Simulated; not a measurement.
# WS₂: a line through a two-coordinate scan

How does the energy of WS₂ (P-6m2, No. 187; 3 atoms in the cell) vary with lattice constant a (and b), at lattice constant c = 15.41 Å?

Method: DFT PBE+D3(BJ), scalar-relativistic, plane waves, PAW.

2 further runs of the same task are left out: 2 set aside as unsound or not needed.

## 1. Starting point

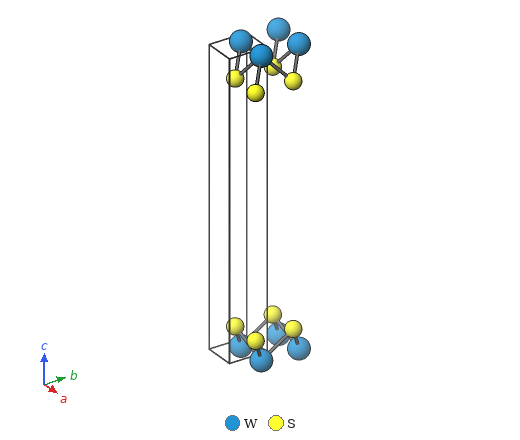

The starting structure, seen slightly off an axis (tungsten blue, sulfur yellow). 2×2×1 cells are drawn. Atoms on the faces are drawn again on the opposite ones.

Structure file:

```cif
data_structure
_symmetry_space_group_name_H-M 'P 1'
_symmetry_Int_Tables_number 1
_cell_length_a 3.1597
_cell_length_b 3.1597
_cell_length_c 16.9395
_cell_angle_alpha 90.000
_cell_angle_beta 90.000
_cell_angle_gamma 120.000
_cell_volume 146.46
loop_
_atom_site_label
_atom_site_type_symbol
_atom_site_fract_x
_atom_site_fract_y
_atom_site_fract_z
_atom_site_occupancy
W1 W 0.33333 0.66667 0.00000 1
S1 S 0.66667 0.33333 0.90696 1
S2 S 0.66667 0.33333 0.09304 1
```

It goes back to an entry of the Materials Project, which need not be the stable form.

This cell was relaxed beforehand with the same method: volume 48.82 Å³/atom, gap on the mesh 1.92 eV.

## 2. The scan

The energy is mapped over the lattice constants a and c of the conventional cell.

First coordinate, lattice constant a (and b): 5 values from 2.938 to 3.381 Å. Second coordinate, lattice constant c: 5 values from 15.41 to 18.46 Å.

Relaxed at each point: the atoms inside the fixed cell. Energies count from the relaxed crystal. Points are written as (first, second).

## 3. Grid point (2.938 Å, 15.41 Å)

The input, input.yaml:

```yaml
crystal:
  lattice:
    - [2.9385, 0.0, 0.0]
    - [-1.46925, 2.544815649, 0.0]
    - [0.0, 0.0, 15.4149]
  atoms:
    - { symbol: W, position: [0.3333333333, 0.6666666667, 0.0] }
    - { symbol: S, position: [0.6666666667, 0.3333333333, 0.9069626068] }
    - { symbol: S, position: [0.6666666667, 0.3333333333, 0.0930373932] }
basis:
  ecutwfc: 420
kpoints:
  mp_grid: { grid: [12, 12, 2] }
hamiltonian:
  xc: pbe
  dispersion: d3bj
scf:
  occupations: { method: gaussian, width: 0.05 }
output:
  forces: true
  stress: true
  eigenvalues: true
relax:
  adjacent_minimum: "off"
  f_tol: 0.01
  max_steps: 30
```

The run is started by

```
$ dft run input.yaml --threads 1 --pin off --max-ram 2048MiB --backend cpu --events-out ev --progress --plain --runs-dir out
```

Output, shortened:

```text
Warning: output.stress: scf.convergence.dr2_threshold = 1e-7 eV (the SCF's general default) is looser than the 3e-10 eV advised for a printed stress (1e-10 eV for each atom of the cell: 3). What an SCF threshold leaves in a stress goes as its square root, and in the free energy as the [...]
Warning: RAYON_NUM_THREADS=1 ignored (pool sized by the plan → 1); use --threads N
[...]
Pseudopotentials: kind: paw
Pseudopotential: W, paw, valence charge 14, recommended cutoff 420 eV (normal), W.paw
Pseudopotential: S, paw, valence charge 6, recommended cutoff 420 eV (normal), S.paw
Functional definition: PBE
[...]
Crystal: 3 atoms, lattice volume = 115.272 Å³
Basis set: ecut = 420 eV, 2223 PW (Γ), exchange–correlation on 40×40×216 points (8 copies of the dense FFT grid, shifted against one another)
Bands: 17, of which v1, the nominal top of the filled ones, is band 13 counted from 1 (12 counted from 0)
Symmetry: 12 space group operations
Space group: P-6m2 (ITA 187), of the structure as read, at distance tolerance 4.9e-5 Å
k-points: 38 of 288 (time reversal used)
[...]
SCF iter   1: F=—  HF=-12190.480486 eV  |F-HF|=—  |Δ(HF+E_count)|=         —  Δρ=6.46e-3  dr2=7.80e-2  ethr=1.77e-3  ⟨swp⟩=11.1  Hψ=5256  notcnv=0
[...]
relax step   1: F+E_penalty+E_count = -12190.47009525 eV  Δ(F+E_penalty+E_count) = +0.000e0 eV  max|allowed force component| = 6.454e0 eV/Å  Δτ_max = 0.0000 Å  (8 SCF iters, dr2 threshold 2.50e-6 eV, accepted)
[...]
relax step   4: F+E_penalty+E_count = -12191.80318649 eV  Δ(F+E_penalty+E_count) = -2.296e-4 eV  max|allowed force component| = 7.093e-4 eV/Å  Δτ_max = 0.0033 Å  (4 SCF iters, dr2 threshold 3.03e-7 eV, accepted)
[...]
relax step   5: F+E_penalty+E_count = -12191.80318654 eV  Δ(F+E_penalty+E_count) = -5.496e-8 eV  max|allowed force component| = 7.766e-4 eV/Å  Δτ_max = 0.0000 Å  (4 SCF iters, accepted)
SCF converged after 4 iterations
Free energy (F): -12191.803187 eV
[...]
E sigma→0 (E₀):  -12191.803187 eV
Fermi energy:    2.908667 eV
[...]
--- Forces (eV/Å), atoms counted from 1 ---
  atom   1  W      0.00000000     0.00000000     0.00000000
  atom   2  S      0.00000000    -0.00000000     0.00077664
  atom   3  S      0.00000000    -0.00000000    -0.00077664
[...]
--- Stress (GPa, compression-positive) ---
       11.197341      -0.000000      -0.000000
        0.000000      11.197341      -0.000000
       -0.000000      -0.000000      -0.035017
  P = ⅓ Tr σ = 7.4532 GPa (74.532 kbar)
--- Band table (eV; the first three rows and the last of 38) ---
  k-point 0: bands = ["-71.4573", "-35.9423", "-35.4361", "-35.4361", "-13.3969", "-11.8546", "-5.0508", "-0.8972", "-0.0614", "-0.0614", "0.9533", "1.4694", "1.4694", "5.6826", "5.6826", "5.8245", "5.8245"]
[...]
--- Relaxed structure (5 steps of the walk, 5 accepted, 0 SCFs on fresh bases) ---
  F+E_penalty+E_count = -12191.80318654 eV   max|allowed force component| = 7.766e-4 eV/Å
  atoms:
    - { symbol: W, position: [0.3333333333333333, 0.6666666666666666, 7.502366653808129e-20] }
    - { symbol: S, position: [0.6666666666666666, 0.3333333333333333, 0.8922232797443636] }
    - { symbol: S, position: [0.6666666666666666, 0.3333333333333333, 0.10777672025563634] }
```

Run time: 23 s. Hardware: 1 thread of Intel Xeon 6975P-C (Granite Rapids), shared host; peak memory 0.4 GiB.

The steps of the relaxation:

```
step  energy from step 1 (eV/cell)  largest force component (eV/Å)
   1                        0.0000                          6.4536
   2                       -1.3106                          0.7082
   3                       -1.3329                          0.0696
   4                       -1.3331                          0.0007
   5                       -1.3331                          0.0008
```

Step 1 is the start.

Energy on the map's scale: 186 meV/atom.

## 4. Changing settings: mp_grid.grid [18, 18, 3], occupations.method tetrahedron_uncorrected, accuracy high, width left out

The input, input.yaml:

```yaml
crystal:
  lattice:
    - [2.9385, 0.0, 0.0]
    - [-1.46925, 2.544815649, 0.0]
    - [0.0, 0.0, 15.4149]
  atoms:
    - { symbol: W, position: [0.3333333333, 0.6666666667, 0.0] }
    - { symbol: S, position: [0.6666666667, 0.3333333333, 0.8922232797] }
    - { symbol: S, position: [0.6666666667, 0.3333333333, 0.1077767203] }
basis:
  ecutwfc: 420
kpoints:
  mp_grid: { grid: [18, 18, 3] }
hamiltonian:
  xc: pbe
  dispersion: d3bj
scf:
  occupations: { method: tetrahedron_uncorrected }
output:
  forces: true
  eigenvalues: true
  stress: true
accuracy: high
```

The run is started by

```
$ dft run input.yaml --threads 1 --pin off --max-ram 2048MiB --backend cpu --events-out ev --progress --plain --runs-dir out
```

Output, shortened:

```text
Warning: RAYON_NUM_THREADS=1 ignored (pool sized by the plan → 1); use --threads N
[...]
[... 4 set-up lines as earlier in the session ...]
[...]
Crystal: 3 atoms, lattice volume = 115.272 Å³
Basis set: ecut = 420 eV, 2223 PW (Γ), exchange–correlation on 48×48×240 points (8 copies of the dense FFT grid, shifted against one another)
Bands: 17, of which v1, the nominal top of the filled ones, is band 13 counted from 1 (12 counted from 0)
[... 2 set-up lines as earlier in the session ...]
k-points: 74 of 972 (time reversal used)
[...]
SCF iter   1: F=—  HF=-12191.801127 eV  |F-HF|=—  |Δ(HF+E_count)|=         —  Δρ=4.55e-3  dr2=1.27e-2  ethr=1.77e-3  ⟨swp⟩=10.1  Hψ=9873  notcnv=0
[...]
SCF iter  10: F=-12191.803193 eV  HF=-12191.803193 eV  |F-HF|=2.18e-11  |Δ(HF+E_count)|=  9.09e-11  Δρ=1.10e-7  dr2=2.11e-11  ethr=1.00e-12  ⟨swp⟩=7.8  Hψ=9210  notcnv=0
[...]
SCF converged after 10 iterations
Free energy (F): -12191.803193 eV
[...]
E sigma→0 (E₀):  -12191.803193 eV
Fermi energy:    2.149772 eV
[...]
--- Forces (eV/Å), atoms counted from 1 ---
  atom   1  W      0.00000000     0.00000000     0.00000000
  atom   2  S      0.00000000     0.00000000     0.00080155
  atom   3  S      0.00000000     0.00000000    -0.00080155
[...]
--- Stress (GPa, compression-positive) ---
       11.196973      -0.000000      -0.000000
        0.000000      11.196973      -0.000000
       -0.000000      -0.000000      -0.035026
  P = ⅓ Tr σ = 7.4530 GPa (74.530 kbar)
--- Band table (eV; the first three rows and the last of 74) ---
  k-point 0: bands = ["-71.4574", "-35.9424", "-35.4363", "-35.4363", "-13.3969", "-11.8546", "-5.0508", "-0.8972", "-0.0614", "-0.0614", "0.9532", "1.4693", "1.4693", "5.6826", "5.6826", "5.8245", "5.8245"]
[...]
```

Run time: 12 s. Hardware: 1 thread of Intel Xeon 6975P-C (Granite Rapids), shared host; peak memory 0.44 GiB.

```
    run     ending       energy change  pressure (GPa)  gap (eV)  force (eV/Å)  cycles  time
 step 3  converged                   0             7.5      1.52          0.00       -  23 s
variant  converged  0.0 meV/atom (σ→0)             7.5      1.52          0.00      10  12 s
```

Changing the k-point mesh, smearing and accuracy level leaves the energy as it was (0.0 meV/atom).

## 5. Grid point (3.049 Å, 15.41 Å)

input.yaml: that of step 3 with these lines changed.

```diff
@@ -2,4 +2,4 @@
   lattice:
-    - [2.9385, 0.0, 0.0]
-    - [-1.46925, 2.544815649, 0.0]
+    - [3.0491, 0.0, 0.0]
+    - [-1.52455, 2.6405980587, 0.0]
     - [0.0, 0.0, 15.4149]
```

The run is started by

```
$ dft run input.yaml --threads 1 --pin off --max-ram 2048MiB --backend cpu --events-out ev --progress --plain --runs-dir out
```

Output, shortened:

```text
Warning: output.stress: scf.convergence.dr2_threshold = 1e-7 eV (the SCF's general default) is looser than the 3e-10 eV advised for a printed stress (1e-10 eV for each atom of the cell: 3). What an SCF threshold leaves in a stress goes as its square root, and in the free energy as the [...]
Warning: RAYON_NUM_THREADS=1 ignored (pool sized by the plan → 1); use --threads N
[...]
[... 4 set-up lines as earlier in the session ...]
[...]
Crystal: 3 atoms, lattice volume = 124.112 Å³
Basis set: ecut = 420 eV, 2391 PW (Γ), exchange–correlation on 48×48×216 points (8 copies of the dense FFT grid, shifted against one another)
Bands: 17, of which v1, the nominal top of the filled ones, is band 13 counted from 1 (12 counted from 0)
[... 1 set-up line as earlier in the session ...]
Space group: P-6m2 (ITA 187), of the structure as read, at distance tolerance 5.0e-5 Å
[...]
E sigma→0 (E₀):  -12192.234099 eV
Fermi energy:    2.466739 eV
[...]
--- Forces (eV/Å), atoms counted from 1 ---
  atom   1  W     -0.00000000     0.00000000     0.00000000
  atom   2  S      0.00000000    -0.00000000     0.00706443
  atom   3  S      0.00000000    -0.00000000    -0.00706443
[...]
--- Stress (GPa, compression-positive) ---
        4.766006      -0.000000       0.000000
        0.000000       4.766006       0.000000
        0.000000       0.000000      -0.056415
  P = ⅓ Tr σ = 3.1585 GPa (31.585 kbar)
--- Band table (eV; the first three rows and the last of 38) ---
  k-point 0: bands = ["-72.2181", "-36.6014", "-36.2803", "-36.2803", "-13.6009", "-12.0122", "-5.2424", "-1.0515", "-0.9745", "-0.9745", "0.3729", "0.3729", "0.9433", "4.8218", "4.8218", "4.8234", "4.8234"]
[...]
--- Relaxed structure (4 steps of the walk, 4 accepted, 0 SCFs on fresh bases) ---
  F+E_penalty+E_count = -12192.23409869 eV   max|allowed force component| = 7.064e-3 eV/Å
  atoms:
    - { symbol: W, position: [0.33333333333333337, 0.6666666666666667, 1.2003786646093027e-18] }
    - { symbol: S, position: [0.6666666666666667, 0.33333333333333337, 0.8950635284965032] }
    - { symbol: S, position: [0.6666666666666667, 0.33333333333333337, 0.10493647150349669] }
```

It took 16 s on 1 thread of Intel Xeon 6975P-C (Granite Rapids), shared host; peak memory 0.42 GiB.

The steps of the relaxation:

```
step  energy from step 1 (eV/cell)  largest force component (eV/Å)
   1                        0.0000                          4.7564
   2                       -0.8034                          0.2405
   3                       -0.8062                          0.0072
   4                       -0.8062                          0.0071
```

Step 1 is the start.

On the map this point reads 42 meV/atom.

## 6. Point (3.160 Å, 15.41 Å)

input.yaml: that of step 5 with these lines changed.

```diff
@@ -2,4 +2,4 @@
   lattice:
-    - [3.0491, 0.0, 0.0]
-    - [-1.52455, 2.6405980587, 0.0]
+    - [3.1597167055, 0.0, 0.0]
+    - [-1.5798583527, 2.7363949357, 0.0]
     - [0.0, 0.0, 15.4149]
```

The run is started by

```
$ dft run input.yaml --threads 1 --pin off --max-ram 2048MiB --backend cpu --events-out ev --progress --plain --runs-dir out
```

Output, shortened:

```text
Warning: output.stress: scf.convergence.dr2_threshold = 1e-7 eV (the SCF's general default) is looser than the 3e-10 eV advised for a printed stress (1e-10 eV for each atom of the cell: 3). What an SCF threshold leaves in a stress goes as its square root, and in the free energy as the [...]
Warning: RAYON_NUM_THREADS=1 ignored (pool sized by the plan → 1); use --threads N
[...]
[... 4 set-up lines as earlier in the session ...]
[...]
Crystal: 3 atoms, lattice volume = 133.281 Å³
Basis set: ecut = 420 eV, 2571 PW (Γ), exchange–correlation on 48×48×216 points (8 copies of the dense FFT grid, shifted against one another)
Bands: 17, of which v1, the nominal top of the filled ones, is band 13 counted from 1 (12 counted from 0)
[... 1 set-up line as earlier in the session ...]
Space group: P-6m2 (ITA 187), of the structure as read, at distance tolerance 5.1e-5 Å
[...]
E sigma→0 (E₀):  -12192.362879 eV
Fermi energy:    1.974037 eV
[...]
--- Forces (eV/Å), atoms counted from 1 ---
  atom   1  W     -0.00000000     0.00000000    -0.00000000
  atom   2  S     -0.00000000    -0.00000000     0.00007857
  atom   3  S     -0.00000000     0.00000000    -0.00007857
[...]
--- Stress (GPa, compression-positive) ---
       -0.017238       0.000000      -0.000000
        0.000000      -0.017238       0.000000
       -0.000000       0.000000      -0.023438
  P = ⅓ Tr σ = -0.0193 GPa (-0.193 kbar)
--- Band table (eV; the first three rows and the last of 38) ---
  k-point 0: bands = ["-72.9154", "-37.2100", "-37.0325", "-37.0325", "-13.8143", "-12.1810", "-5.4048", "-1.8004", "-1.8004", "-1.1777", "-0.5529", "-0.5529", "0.8833", "3.9535", "3.9535", "4.0857", "4.0857"]
[...]
--- Relaxed structure (5 steps of the walk, 5 accepted, 0 SCFs on fresh bases) ---
  F+E_penalty+E_count = -12192.36287939 eV   max|allowed force component| = 7.857e-5 eV/Å
  atoms:
    - { symbol: W, position: [0.33333333333333326, 0.6666666666666666, -1.5004733307616315e-19] }
    - { symbol: S, position: [0.6666666666666666, 0.3333333333333333, 0.8977629752441569] }
    - { symbol: S, position: [0.6666666666666666, 0.3333333333333333, 0.10223702475584301] }
```

Wall time 22 s (1 thread of Intel Xeon 6975P-C (Granite Rapids), shared host); peak memory 0.42 GiB.

Step by step:

```
step  E - E(step 1) (eV/cell)  largest force component (eV/Å)
   1                   0.0000                          3.3919
   2                  -0.4127                          0.8584
   3                  -0.4528                          0.0279
   4                  -0.4528                          0.0279
   5                  -0.4529                          0.0001
```

Step 1 is the start.

On the map this point reads −0.49 meV/atom.

(Continued in part 2 of 2.)
